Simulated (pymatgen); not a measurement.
# Ca₂CoSi₂O₇ seen with X-rays and with neutrons

Ca₂CoSi₂O₇, tetragonal, space group P4̄2₁m (No. 113); a = 7.844 Å and c = 5.027 Å. Both patterns were computed from this one structure by kinematic theory, for X-rays of 0.6199 Å and neutrons of 1.622 Å (nuclear scattering alone). The axis Q = 4π sin θ/λ doesn’t depend on the wavelength, so lines of the same planes stand at the same place.

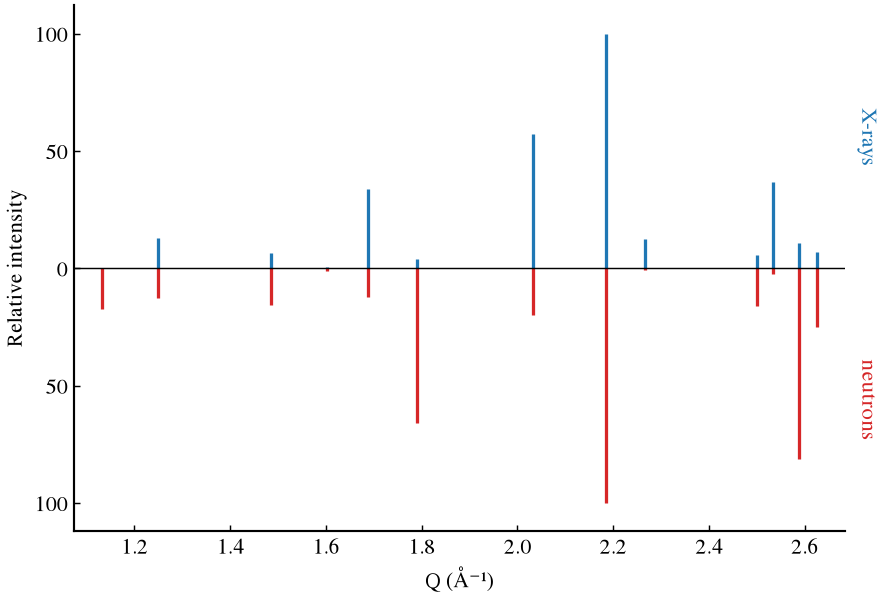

(211), at d = 2.877 Å, is the strongest line with both in the range shown. (221) goes from 11 % with X-rays to 81 % with neutrons. (201) goes from 57 % with X-rays to 20 % with neutrons. X-rays scatter from electrons, so Co with 27 of them outweighs O with 8, and the atoms' scattering falls off towards high Q. Neutrons scatter from nuclei, without such a fall-off, and with scattering lengths that have nothing to do with the number of electrons: 2.5 fm for Co, 4.7 fm for Ca, 4.1 fm for Si and 5.8 fm for O. Both patterns are scaled to their strongest line in the range shown; lines under about 0.5 % are missing.

Run times and hardware (pymatgen, Ca2CoSi2O7), all on 1 thread of Arm Neoverse V1, shared host:

| run | wall time |
| --- | --- |
| X-ray powder pattern | 1.5 s |
| neutron powder pattern | 1.5 s |
